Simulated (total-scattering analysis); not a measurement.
# Structure factor of liquid Fe₄₇Co₅₃

300 atoms of liquid Fe₄₇Co₅₃ at 2070 K were simulated by classical molecular dynamics, 2NN MEAM potential (Wang, Kwon, Kim and Lee, npj Comput. Mater. 9, 60 (2023)). The density is 7.31 g/cm³. All curves are averages over 8.0 ps. How it was made: 300 atoms placed at random at 7.41 g/cm³, melted at 2440 K for 8 ps, cooled at 200 K/ps. Whether it lies above its melting point isn't tested.

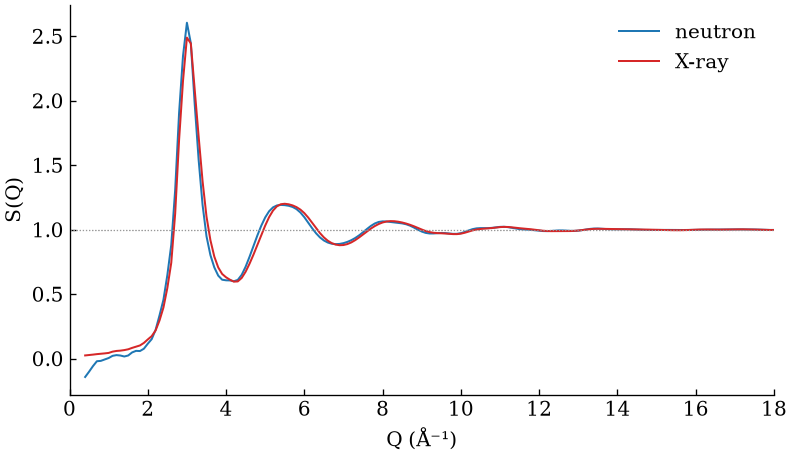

The X-ray curve is highest at Q = 3.04 Å⁻¹ (S ≈ 2.5), the neutron curve at 3.02 Å⁻¹ (S ≈ 2.6). The two differ because they weigh the pairs of atoms differently: Co–Co counts for 29 % with X-rays (at Q = 0, by the numbers of electrons) and 5 % with neutrons, Fe–Fe for 22 % and 60 %.

| pair | share for X-rays at Q = 0 (%) | share for neutrons (%) |
| --- | --- | --- |
| Fe–Fe | 21.5 | 59.8 |
| Fe–Co | 49.7 | 35.1 |
| Co–Co | 28.7 | 5.1 |

The run (LAMMPS, dynamics of 12503 steps in all, Fe71Co79, 300 atoms) took 54 s on 1 thread of Arm Neoverse V2, shared host.
